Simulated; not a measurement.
**Geometry relaxation, with input and output: H2S**

H2S, computed with RKS PBE0-D4/def2-TZVP.

Figures and captions count atoms from 1; the log counts them from 0 in places.

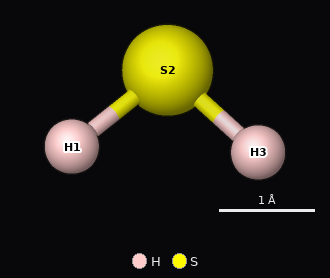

*The starting structure (ball-and-stick view, seen at a tilt; atoms are numbered from 1 in the order of the input).*

Bond lengths as drawn: H–S 1.34 to 1.37 Å.

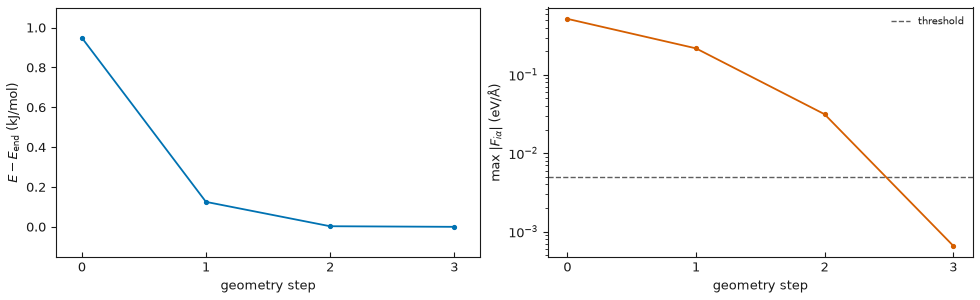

*Progress of the relaxation, step by step (the first geometry is step 0 here and step 1 in the log).*

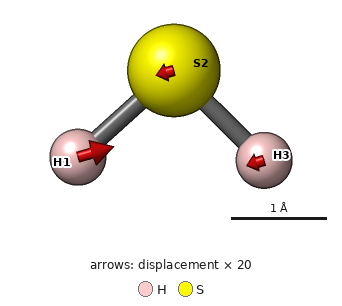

*The starting structure with the displacements as red arrows, magnified 20 times (ball-and-stick view, seen at a tilt). The two geometries are laid on each other by the best rigid fit.*

The energy falls by 0.95 kJ/mol in 3 geometry steps. The largest force component goes from 0.52 to 0.00066 eV/Å. The atom that moves furthest after the best rigid fit is H1 (0.020 Å). Largest moves by element: H 0.020 Å, S 0.010 Å. Among the contacts that change: H1–S2 1.369 → 1.341 Å. (Atoms are counted from 1 in the order of the input.)

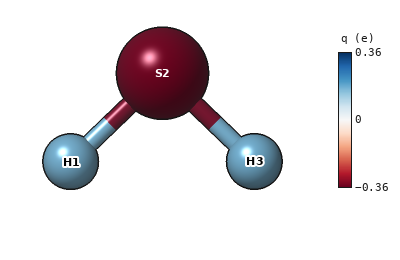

*Mulliken charges, as the colour of each atom (ball-and-stick view, seen on its broad side; atoms are numbered from 1 in the order of the input; Mulliken charges depend strongly on the basis).*

By element: H +0.17 and S −0.35 e.

The input and output of the run follow.

## Input
```yaml
crystal:
  periodic: [false, false, false]
  atoms:
    - {symbol: H, position_ang: [-0.928934, -0.648269, 0.268987]}
    - {symbol: S, position_ang: [-1.696803, -0.975235, 1.353633]}
    - {symbol: H, position_ang: [-2.459810, -1.819563, 0.644142]}
basis:
  gaussian: {orbitals: def2-TZVP}
hamiltonian: {xc: pbe0, dispersion: d4}
relax: {f_tol: 0.005, max_steps: 200}
```

Command:
```bash
dft run in.yaml --threads 4 --pin off --events-out ev --progress --plain --max-ram 9574MiB
```

## Output
```
Functional definition: PBE0
  name "PBE0"
  cite "Adamo & Barone, J. Chem. Phys. 110, 6158 (1999) doi:10.1063/1.478522"
  cite "Perdew, Burke & Ernzerhof, Phys. Rev. Lett. 77, 3865 (1996) doi:10.1103/PhysRevLett.77.3865"
  parent pbe
  parameter a = 0.25
  parameter kappa = 0.804
  parameter beta = 0.06672455060314922
  exchange = (1 - a)*pbe_x(kappa = kappa, mu = beta*pi^2/3) + a*exact_x
  correlation = pbe_c(beta = beta)
359 factors; their error is unknown
mean field evaluation 1: about -10864.0265 eV, gradient 1.2e1 eV
mean field evaluation 2: about -10864.1678 eV, gradient 1.1e1 eV
mean field evaluation 4: about -10864.4168 eV, gradient 2.6e-1 eV
mean field evaluation 8: about -10864.4406 eV, gradient 3.0e-3 eV
mean field -10864.44061711 eV, -399.2608284964 hartree, gradient 2.3e-5 eV, S^2 0.000000; 0 other end points of the search recorded, 0 dependent functions left out
the calculation of the forces begins
reference -10864.44063371 eV, -399.2608291063 hartree; 9, 9 occupied and 40, 40 virtual orbitals, 359 factors
relax step   1: F+E_penalty+E_count = -10864.45280790 eV  Δ(F+E_penalty+E_count) = +0.000e0 eV  max|allowed force component| = 5.191e-1 eV/Å  Δτ_max = 0.0000 Å  (22 SCF iters, accepted)
these checks for a lower state are left out or cut short: starts, cluster_reference, orbital_swaps, neighbouring_geometries, increment
359 factors; their error is unknown
mean field evaluation 16: about -10864.4492 eV, gradient 8.4e-2 eV
mean field -10864.44916024 eV, -399.2611424507 hartree, gradient 2.4e-5 eV, S^2 0.000000; 0 other end points of the search recorded, 0 dependent functions left out
the calculation of the forces begins
reference -10864.44917681 eV, -399.2611430596 hartree; 9, 9 occupied and 40, 40 virtual orbitals, 359 factors
relax step   2: F+E_penalty+E_count = -10864.46134823 eV  Δ(F+E_penalty+E_count) = -8.540e-3 eV  max|allowed force component| = 2.182e-1 eV/Å  Δτ_max = 0.0165 Å  (25 SCF iters, accepted)
these checks for a lower state are left out or cut short: starts, cluster_reference, orbital_swaps, neighbouring_geometries, increment
359 factors; their error is unknown
mean field -10864.45043839 eV, -399.2611894218 hartree, gradient 2.5e-5 eV, S^2 0.000000; 0 other end points of the search recorded, 0 dependent functions left out
the calculation of the forces begins
reference -10864.45045494 eV, -399.2611900301 hartree; 9, 9 occupied and 40, 40 virtual orbitals, 359 factors
relax step   3: F+E_penalty+E_count = -10864.46261556 eV  Δ(F+E_penalty+E_count) = -1.267e-3 eV  max|allowed force component| = 3.147e-2 eV/Å  Δτ_max = 0.0062 Å  (25 SCF iters, accepted)
these checks for a lower state are left out or cut short: starts, cluster_reference, orbital_swaps, neighbouring_geometries, increment
359 factors; their error is unknown
mean field evaluation 32: about -10864.4505 eV, gradient 1.7e-5 eV
mean field -10864.45046777 eV, -399.2611905016 hartree, gradient 8.1e-5 eV, S^2 0.000000; 0 other end points of the search recorded, 0 dependent functions left out
the calculation of the forces begins
reference -10864.45048433 eV, -399.2611911100 hartree; 9, 9 occupied and 40, 40 virtual orbitals, 359 factors
relax step   4: F+E_penalty+E_count = -10864.46264728 eV  Δ(F+E_penalty+E_count) = -3.172e-5 eV  max|allowed force component| = 6.601e-4 eV/Å  Δτ_max = 0.0014 Å  (17 SCF iters, accepted)
359 factors; their error is unknown
mean field -10864.45046777 eV, -399.2611905016 hartree, gradient 8.1e-5 eV, S^2 0.000000; 1 other end points of the search recorded, 0 dependent functions left out
the calculation of the forces begins
reference -10864.45048433 eV, -399.2611911100 hartree; 9, 9 occupied and 40, 40 virtual orbitals, 359 factors
Total energy: -10864.46266384 eV, -399.2616386988 hartree
Atom 0 at    -0.943884    -0.658001     0.278522 Å, force     0.000175     0.000128    -0.000062 eV/Å
Atom 1 at    -1.689323    -0.970314     1.349040 Å, force     0.000470     0.000532     0.000477 eV/Å
Atom 2 at    -2.452340    -1.814752     0.639200 Å, force    -0.000645    -0.000660    -0.000415 eV/Å
Dipole moment:    -0.002292    -0.069308    -0.231879 e Å
```

## Trajectory as extended XYZ (Å, eV, eV/Å), 4 frames, from step=1 to step=4
```
3
Properties=species:S:1:pos:R:3:forces:R:3 step=1 energy=-10864.45281
H    -0.9289   -0.6483    0.2690   -0.4078  -0.1901   0.5191
S    -1.6968   -0.9752    1.3536    0.3885   0.1855  -0.4798
H    -2.4598   -1.8196    0.6441    0.0193   0.0047  -0.0393
3
Properties=species:S:1:pos:R:3:forces:R:3 step=2 energy=-10864.46135
H    -0.9416   -0.6572    0.2745   -0.1336  -0.0505   0.2106
S    -1.6920   -0.9713    1.3533    0.1450   0.0578  -0.2182
H    -2.4520   -1.8145    0.6389   -0.0114  -0.0073   0.0076
3
Properties=species:S:1:pos:R:3:forces:R:3 step=3 energy=-10864.46262
H    -0.9429   -0.6571    0.2790    0.0011  -0.0041  -0.0172
S    -1.6893   -0.9706    1.3478   -0.0021   0.0074   0.0315
H    -2.4533   -1.8153    0.6400    0.0010  -0.0033  -0.0143
3
Properties=species:S:1:pos:R:3:forces:R:3 step=4 energy=-10864.46265
H    -0.9439   -0.6580    0.2785    0.0002   0.0001  -0.0001
S    -1.6893   -0.9703    1.3490    0.0005   0.0005   0.0005
H    -2.4523   -1.8148    0.6392   -0.0006  -0.0007  -0.0004
```

## Summary

```csv
quantity,value
outcome,converged
total energy,−10864.4627 eV
mean-field energy,−10864.4505 eV
dispersion energy,−0.0122 eV
SCF solution under orbital rotations,stable
largest force (length of the vector) at the end,0.001 eV/Å
dipole moment,1.16 D
hardware,"4 threads of Arm Neoverse N1, 23 GiB of memory available, shared host"
wall time,1.3 s (CPU time 3.7 s)
peak memory,0.42 GiB
```
